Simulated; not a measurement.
**SiNH₅: geometry relaxation**

System: SiNH₅.
Method: RKS PBE0-D4/def2-TZVP.

Figures and captions count atoms from 1; the log counts them from 0 in places.

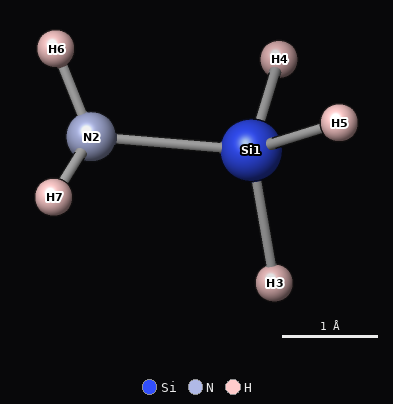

Fig. 1: The input geometry (ball-and-stick view, seen at a tilt; atoms are numbered from 1 in the order of the input). Bond lengths as drawn: H–N 1.01 Å, H–Si 1.48 to 1.49 Å and N–Si 1.73 Å.

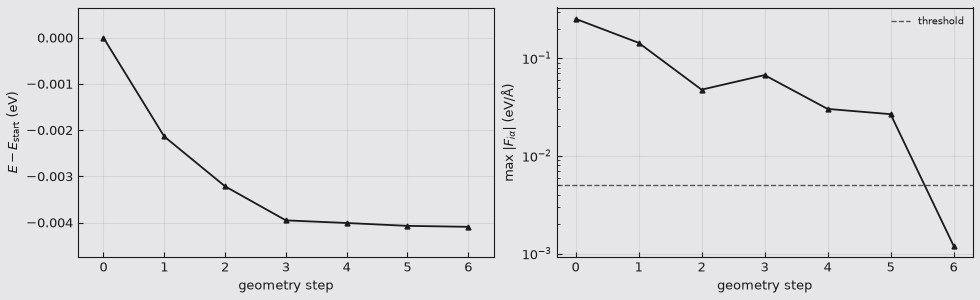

Fig. 2: Progress of the relaxation, step by step (the first geometry is step 0 here and step 1 in the log).

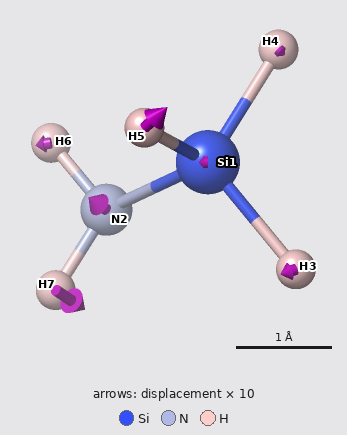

Fig. 3: The starting structure with the displacements as pink arrows, magnified 10 times (ball-and-stick view, seen at a tilt). The two geometries are laid on each other by the best rigid fit. The atom that moves furthest after the best rigid fit is H7 (0.053 Å). By element the largest moves are H 0.053 Å, N 0.031 Å, Si 0.010 Å. Among the contacts that change: Si1–N2 1.733 → 1.720 Å. Over 6 geometry steps the energy falls by 0.004 eV. The largest force component goes from 0.25 to 0.0012 eV/Å. (Atoms are counted from 1 in the order of the input.)

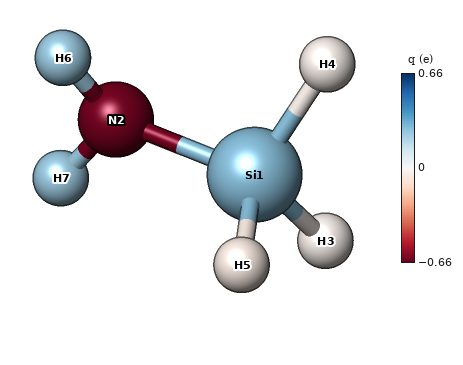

Fig. 4: Mulliken charges, as the colour of each atom (ball-and-stick view, seen at a tilt; atoms are numbered from 1 in the order of the input; Mulliken charges depend strongly on the basis). By element: Si +0.28, N −0.63 and H −0.05 to +0.24 e.

The input that produced these results follows, with the program's output.

### The input
```yaml
crystal:
  periodic: [false, false, false]
  atoms:
    - {symbol: Si, position_ang: [0.057419, 0.154150, 1.388734]}
    - {symbol: N, position_ang: [-0.801020, -0.719358, 0.162935]}
    - {symbol: H, position_ang: [1.505882, 0.050679, 1.078636]}
    - {symbol: H, position_ang: [-0.395247, 1.565148, 1.324568]}
    - {symbol: H, position_ang: [-0.148617, -0.340596, 2.780794]}
    - {symbol: H, position_ang: [-1.803571, -0.609190, 0.121287]}
    - {symbol: H, position_ang: [-0.560613, -1.687967, 0.011016]}
basis:
  gaussian: {orbitals: def2-TZVP}
hamiltonian: {xc: pbe0, dispersion: d4}
relax: {f_tol: 0.005, max_steps: 200}
```

Command:
```bash
dft run in.yaml --threads 4 --pin off --events-out ev --progress --plain --max-ram 9574MiB
```

### Output
```
Functional definition: PBE0
  name "PBE0"
  cite "Adamo & Barone, J. Chem. Phys. 110, 6158 (1999) doi:10.1063/1.478522"
  cite "Perdew, Burke & Ernzerhof, Phys. Rev. Lett. 77, 3865 (1996) doi:10.1103/PhysRevLett.77.3865"
  parent pbe
  parameter a = 0.25
  parameter kappa = 0.804
  parameter beta = 0.06672455060314922
  exchange = (1 - a)*pbe_x(kappa = kappa, mu = beta*pi^2/3) + a*exact_x
  correlation = pbe_c(beta = beta)
643 factors; their error is unknown
mean field evaluation 1: about -9439.5286 eV, gradient 5.6e1 eV
mean field evaluation 2: about -9431.8753 eV, gradient 7.7e1 eV
mean field evaluation 4: about -9445.2127 eV, gradient 1.1e0 eV
mean field evaluation 8: about -9445.2511 eV, gradient 2.2e-2 eV
mean field -9445.25113891 eV, -347.1065771336 hartree, gradient 4.8e-5 eV, S^2 0.000000; 0 other end points of the search recorded, 0 dependent functions left out
the calculation of the forces begins
reference -9445.25116595 eV, -347.1065781273 hartree; 13, 13 occupied and 85, 85 virtual orbitals, 643 factors
relax step   1: F+E_penalty+E_count = -9445.32045125 eV  Δ(F+E_penalty+E_count) = +0.000e0 eV  max|allowed force component| = 2.529e-1 eV/Å  Δτ_max = 0.0000 Å  (23 SCF iters, accepted)
these checks for a lower state are left out or cut short: starts, cluster_reference, orbital_swaps, neighbouring_geometries, increment
643 factors; their error is unknown
mean field evaluation 16: about -9445.2183 eV, gradient 1.1e-3 eV
mean field -9445.25327254 eV, -347.1066555433 hartree, gradient 9.1e-6 eV, S^2 0.000000; 0 other end points of the search recorded, 0 dependent functions left out
the calculation of the forces begins
reference -9445.25329954 eV, -347.1066565355 hartree; 13, 13 occupied and 85, 85 virtual orbitals, 643 factors
relax step   2: F+E_penalty+E_count = -9445.32258755 eV  Δ(F+E_penalty+E_count) = -2.136e-3 eV  max|allowed force component| = 1.439e-1 eV/Å  Δτ_max = 0.0143 Å  (28 SCF iters, accepted)
these checks for a lower state are left out or cut short: starts, cluster_reference, orbital_swaps, neighbouring_geometries, increment
643 factors; their error is unknown
mean field -9445.25429489 eV, -347.1066931138 hartree, gradient 9.1e-6 eV, S^2 0.000000; 0 other end points of the search recorded, 0 dependent functions left out
the calculation of the forces begins
reference -9445.25432186 eV, -347.1066941050 hartree; 13, 13 occupied and 85, 85 virtual orbitals, 643 factors
relax step   3: F+E_penalty+E_count = -9445.32366554 eV  Δ(F+E_penalty+E_count) = -1.078e-3 eV  max|allowed force component| = 4.762e-2 eV/Å  Δτ_max = 0.0116 Å  (28 SCF iters, accepted)
these checks for a lower state are left out or cut short: starts, cluster_reference, orbital_swaps, neighbouring_geometries, increment
643 factors; their error is unknown
mean field evaluation 32: about -9445.2550 eV, gradient 4.2e-5 eV
mean field -9445.25502889 eV, -347.1067200878 hartree, gradient 8.9e-6 eV, S^2 0.000000; 0 other end points of the search recorded, 0 dependent functions left out
the calculation of the forces begins
reference -9445.25505588 eV, -347.1067210797 hartree; 13, 13 occupied and 85, 85 virtual orbitals, 643 factors
relax step   4: F+E_penalty+E_count = -9445.32440274 eV  Δ(F+E_penalty+E_count) = -7.372e-4 eV  max|allowed force component| = 6.714e-2 eV/Å  Δτ_max = 0.0250 Å  (27 SCF iters, accepted)
these checks for a lower state are left out or cut short: starts, cluster_reference, orbital_swaps, neighbouring_geometries, increment
643 factors; their error is unknown
mean field -9445.25508927 eV, -347.1067223067 hartree, gradient 8.9e-6 eV, S^2 0.000000; 0 other end points of the search recorded, 0 dependent functions left out
the calculation of the forces begins
reference -9445.25511628 eV, -347.1067232993 hartree; 13, 13 occupied and 85, 85 virtual orbitals, 643 factors
relax step   5: F+E_penalty+E_count = -9445.32446023 eV  Δ(F+E_penalty+E_count) = -5.749e-5 eV  max|allowed force component| = 3.024e-2 eV/Å  Δτ_max = 0.0076 Å  (28 SCF iters, accepted)
these checks for a lower state are left out or cut short: starts, cluster_reference, orbital_swaps, neighbouring_geometries, increment
643 factors; their error is unknown
mean field -9445.25515267 eV, -347.1067246367 hartree, gradient 1.2e-5 eV, S^2 0.000000; 0 other end points of the search recorded, 0 dependent functions left out
the calculation of the forces begins
reference -9445.25517968 eV, -347.1067256293 hartree; 13, 13 occupied and 85, 85 virtual orbitals, 643 factors
relax step   6: F+E_penalty+E_count = -9445.32452152 eV  Δ(F+E_penalty+E_count) = -6.129e-5 eV  max|allowed force component| = 2.672e-2 eV/Å  Δτ_max = 0.0034 Å  (21 SCF iters, accepted)
these checks for a lower state are left out or cut short: starts, cluster_reference, orbital_swaps, neighbouring_geometries, increment
643 factors; their error is unknown
mean field -9445.25517219 eV, -347.1067253542 hartree, gradient 9.2e-6 eV, S^2 0.000000; 0 other end points of the search recorded, 0 dependent functions left out
the calculation of the forces begins
reference -9445.25519920 eV, -347.1067263466 hartree; 13, 13 occupied and 85, 85 virtual orbitals, 643 factors
relax step   7: F+E_penalty+E_count = -9445.32454343 eV  Δ(F+E_penalty+E_count) = -2.191e-5 eV  max|allowed force component| = 1.201e-3 eV/Å  Δτ_max = 0.0013 Å  (20 SCF iters, accepted)
643 factors; their error is unknown
mean field evaluation 64: about -9445.2552 eV, gradient 2.3e-2 eV
mean field -9445.25517219 eV, -347.1067253542 hartree, gradient 1.3e-5 eV, S^2 0.000000; 1 other end points of the search recorded, 0 dependent functions left out
the calculation of the forces begins
reference -9445.25519920 eV, -347.1067263466 hartree; 13, 13 occupied and 85, 85 virtual orbitals, 643 factors
Total energy: -9445.32457043 eV, -347.1092756924 hartree
Atom 0 at     0.050887     0.147103     1.389990 Å, force     0.000233    -0.000158    -0.000059 eV/Å
Atom 1 at    -0.814640    -0.728453     0.188796 Å, force    -0.000093     0.001201    -0.000183 eV/Å
Atom 2 at     1.500281     0.034149     1.083296 Å, force    -0.000016     0.000126    -0.000101 eV/Å
Atom 3 at    -0.386376     1.565450     1.322787 Å, force     0.000707     0.000435     0.000043 eV/Å
Atom 4 at    -0.141362    -0.311185     2.798992 Å, force    -0.000486    -0.000051     0.000441 eV/Å
Atom 5 at    -1.813950    -0.622743     0.119480 Å, force    -0.001174    -0.000647     0.000233 eV/Å
Atom 6 at    -0.540606    -1.671455    -0.035372 Å, force     0.000828    -0.000906    -0.000374 eV/Å
Dipole moment:    -0.182303    -0.214418    -0.048771 e Å
```

### Trajectory as extended XYZ (Å, eV, eV/Å), 7 frames, from step=1 to step=7
```
7
Properties=species:S:1:pos:R:3:forces:R:3 step=1 energy=-9445.32045
Si    0.0574    0.1542    1.3887   -0.1220  -0.1984  -0.2529
N    -0.8010   -0.7194    0.1629    0.0314   0.0553   0.1699
H     1.5059    0.0507    1.0786    0.0185   0.0188   0.0348
H    -0.3952    1.5651    1.3246    0.0022   0.0357   0.0256
H    -0.1486   -0.3406    2.7808    0.0202   0.0340   0.0526
H    -1.8036   -0.6092    0.1213    0.0344   0.0109  -0.0149
H    -0.5606   -1.6880    0.0110    0.0152   0.0438  -0.0152
7
Properties=species:S:1:pos:R:3:forces:R:3 step=2 energy=-9445.32259
Si    0.0554    0.1484    1.3850   -0.0721  -0.0721  -0.1166
N    -0.8054   -0.7218    0.1636    0.0455   0.0294   0.1439
H     1.5070    0.0507    1.0857    0.0017  -0.0043  -0.0027
H    -0.3927    1.5626    1.3276   -0.0020   0.0144  -0.0033
H    -0.1432   -0.3284    2.7860    0.0005  -0.0035   0.0128
H    -1.8074   -0.6121    0.1206    0.0200   0.0081  -0.0149
H    -0.5595   -1.6865   -0.0005    0.0064   0.0281  -0.0190
7
Properties=species:S:1:pos:R:3:forces:R:3 step=3 energy=-9445.32367
Si    0.0524    0.1459    1.3841    0.0245   0.0402   0.0295
N    -0.8070   -0.7224    0.1713   -0.0230  -0.0476   0.0263
H     1.5044    0.0459    1.0855   -0.0006  -0.0059  -0.0068
H    -0.3921    1.5624    1.3248    0.0007  -0.0033  -0.0015
H    -0.1422   -0.3243    2.7893   -0.0040  -0.0016  -0.0065
H    -1.8081   -0.6128    0.1220    0.0088  -0.0037  -0.0207
H    -0.5531   -1.6818   -0.0090   -0.0064   0.0218  -0.0204
7
Properties=species:S:1:pos:R:3:forces:R:3 step=4 energy=-9445.32440
Si    0.0514    0.1470    1.3889   -0.0119  -0.0139  -0.0051
N    -0.8147   -0.7299    0.1881    0.0600   0.0671   0.0332
H     1.5011    0.0374    1.0831    0.0025  -0.0020  -0.0022
H    -0.3878    1.5646    1.3231   -0.0015   0.0031  -0.0015
H    -0.1414   -0.3145    2.7966    0.0033   0.0043   0.0041
H    -1.8123   -0.6180    0.1182   -0.0437  -0.0165  -0.0118
H    -0.5421   -1.6738   -0.0299   -0.0087  -0.0421  -0.0167
7
Properties=species:S:1:pos:R:3:forces:R:3 step=5 energy=-9445.32446
Si    0.0512    0.1476    1.3900    0.0002  -0.0017   0.0107
N    -0.8144   -0.7280    0.1893   -0.0095  -0.0081  -0.0149
H     1.5008    0.0343    1.0837   -0.0036   0.0003  -0.0006
H    -0.3856    1.5663    1.3232    0.0014  -0.0031  -0.0012
H    -0.1417   -0.3111    2.7991    0.0014   0.0028  -0.0039
H    -1.8136   -0.6254    0.1190   -0.0202   0.0250   0.0083
H    -0.5426   -1.6709   -0.0363    0.0302  -0.0152   0.0017
7
Properties=species:S:1:pos:R:3:forces:R:3 step=6 energy=-9445.32452
Si    0.0508    0.1469    1.3905   -0.0006  -0.0006  -0.0038
N    -0.8149   -0.7290    0.1898   -0.0154  -0.0177  -0.0079
H     1.5001    0.0343    1.0831    0.0005  -0.0011   0.0010
H    -0.3862    1.5653    1.3226   -0.0004   0.0007   0.0009
H    -0.1409   -0.3106    2.7999   -0.0006  -0.0004  -0.0004
H    -1.8146   -0.6222    0.1185    0.0267  -0.0068   0.0029
H    -0.5401   -1.6719   -0.0365   -0.0102   0.0259   0.0073
7
Properties=species:S:1:pos:R:3:forces:R:3 step=7 energy=-9445.32454
Si    0.0509    0.1471    1.3900    0.0002  -0.0002  -0.0001
N    -0.8146   -0.7285    0.1888   -0.0001   0.0012  -0.0002
H     1.5003    0.0341    1.0833    0.0000   0.0001  -0.0001
H    -0.3864    1.5655    1.3228    0.0007   0.0004   0.0000
H    -0.1414   -0.3112    2.7990   -0.0005  -0.0001   0.0004
H    -1.8139   -0.6227    0.1195   -0.0012  -0.0006   0.0002
H    -0.5406   -1.6715   -0.0354    0.0008  -0.0009  -0.0004
```

### Results in brief

| quantity | value |
| --- | --- |
| outcome | converged |
| total energy | −9445.3246 eV |
| mean-field energy | −9445.2552 eV |
| dispersion energy | −0.0694 eV |
| SCF solution under orbital rotations | stable |
| largest force (length of the vector) at the end | 0.001 eV/Å |
| dipole moment | 1.37 D |
| hardware | 4 threads of Intel Xeon @ 2.50GHz, 31 GiB of memory available, shared host |
| wall time | 6.5 s (CPU time 22 s) |
| peak memory | 0.52 GiB |
